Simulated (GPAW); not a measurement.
# Cl K edge and coordination

How does the coordination of the absorber show at the Cl K edge?

Each spectrum comes from a core-hole supercell calculation (GPAW, LDA, full core hole (charged cell), supercells with 6.7 to 7.6 Å between holes, Gaussian full width 0.9 eV up to 4 eV, rising linearly to 3.5 eV at 25 eV). Logs are left out.

### Step 1. The absorbers

| crystal | absorber's surroundings | own zero (eV) | rising edge (eV) | first and strongest maxima up to 24 eV above its own zero, eV (height) |
| --- | --- | --- | --- | --- |
| KCaCl3 (Cm) | 1 Ca at 2.70 Å and 1 Ca at 2.71 Å (linear, site symmetry 1) | 2808.8 | 2809.9 | 2.0 eV (1.49), 3.8 eV (2.07), 9.9 eV (0.98) and 14.7 eV (1.54) |
| CaCl2 (Fm-3m) | 4 Ca at 2.91 Å (tetrahedral, site symmetry -43m) | 2809.6 | 2810.4 | 1.8 eV (2.62), 3.5 eV (1.51), 7.8 eV (1.27) and 18.3 eV (1.27) |

The rising edge is the photon energy at which the scaled intensity first reaches 0.6 (total-energy differences plus the lowest empty eigenvalue of the charged cell, less 17.8 eV, the free-atom term for the hole's spin); it carries a common error. In the free atom LDA prices this hole about 10 eV below PBE, which is itself good to a few eV.

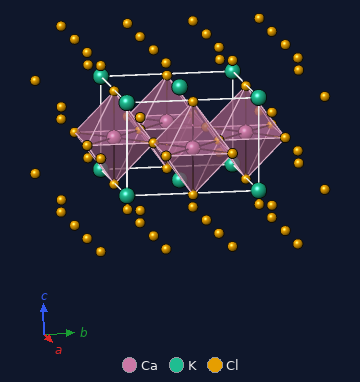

KCaCl3 (Cm) (calcium pink, potassium teal, chlorine orange). Some periodic images of atoms are drawn too.

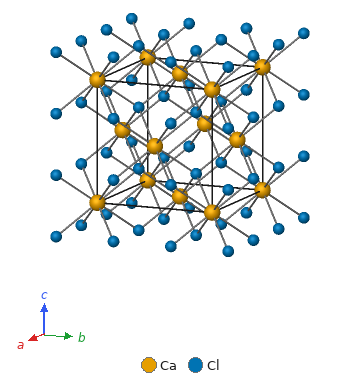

CaCl2 (Fm-3m) (calcium orange, chlorine blue). Some periodic images of atoms are drawn too.

### Step 2. The spectra

Energy from 2808.8 eV, the lowest zero; each curve has a mean of 1 over its first 20 eV:

| E (eV) | KCaCl3 | CaCl2 |
| --- | --- | --- |
| -2.0 | 0.00 | 0.00 |
| -0.5 | 0.00 | 0.00 |
| 1.0 | 0.50 | 0.24 |
| 2.5 | 1.05 | 2.57 |
| 4.0 | 2.01 | 1.35 |
| 5.5 | 1.06 | 0.61 |
| 7.0 | 0.53 | 0.93 |
| 8.5 | 0.56 | 1.26 |
| 10.0 | 0.98 | 0.79 |
| 11.5 | 0.70 | 0.67 |
| 13.0 | 0.94 | 0.58 |
| 14.5 | 1.53 | 0.81 |
| 16.0 | 1.29 | 0.90 |
| 17.5 | 0.89 | 1.14 |
| 19.0 | 0.83 | 1.27 |
| 20.5 | 0.95 | 1.10 |
| 22.0 | 0.91 | 0.94 |
| 23.5 | 0.99 | 0.97 |
| 25.0 | 1.24 | 0.88 |
| 26.5 | 1.42 | 0.74 |
| 28.0 | 1.25 | 0.75 |

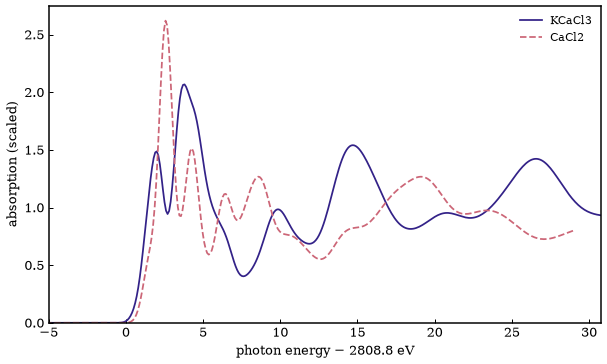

The Cl K edges.

### Step 3. Reading

After the best relative shift (up to 4 eV allowed) the shapes differ by 42 % r.m.s. (of the curve's own r.m.s. level). Between 0 and 20 eV on the axis shown, they part most near 2.6 eV, where CaCl2 (Fm-3m) is higher by 1.6. The rising edges span 0.5 eV, lowest for KCaCl3 (Cm). A K edge sees empty p states on the absorber.

 Lifetime broadening is put in by hand, and intensities beyond about 20 eV depend on it. Meshes are coarse enough for small ripples in KCaCl3 (Cm) and CaCl2 (Fm-3m). KCaCl3 (Cm) has several inequivalent sites of the absorber; only the listed one is shown, while a measurement adds them all. The structures are entries of the Materials Project (computed), used as given.

Wall times in the study that this comes from, which may hold more runs than are used here (GPAW, LDA, cutoff 430 eV), on shared hosts:

| run | formula | atoms | k-mesh | spectrum's k-mesh | empty bands | core hole | hardware | wall time |
| --- | --- | --- | --- | --- | --- | --- | --- | --- |
| SCF | CaCl2 | 3 | 7×7×7 | – | – | – | 4 MPI ranks of Intel Xeon Platinum 8488C (Sapphire Rapids) | 5.3 s |
| SCF | CaCl2 | 12 | 3×3×3 | – | – | – | 4 MPI ranks of Intel Xeon Platinum 8488C (Sapphire Rapids) | 14 s |
| core-level spectrum | CaCl2 | 12 | 3×3×3 | 4×4×4 | 182 | FCH | 4 MPI ranks of Intel Xeon Platinum 8488C (Sapphire Rapids) | 91 s |
| SCF | KCaCl3 | 5 | 4×4×4 | – | – | – | 4 MPI ranks of Arm Neoverse V2 | 13 s |
| SCF | KCaCl3 | 10 | 2×2×2 | – | – | – | 4 MPI ranks of Arm Neoverse V2 | 16 s |
| core-level spectrum | KCaCl3 | 10 | 2×2×2 | 3×3×3 | 190 | FCH | 4 MPI ranks of Arm Neoverse V2 | 3.5 min |
| SCF | KCaCl3 | 5 | 2×2×2 | – | – | – | 4 MPI ranks of Arm Neoverse V2 | 4.9 s |

[Hosts, paths, dates, database ids (printed as entryN), source tags and the programs' standing remarks are cut or masked in the printed files.]
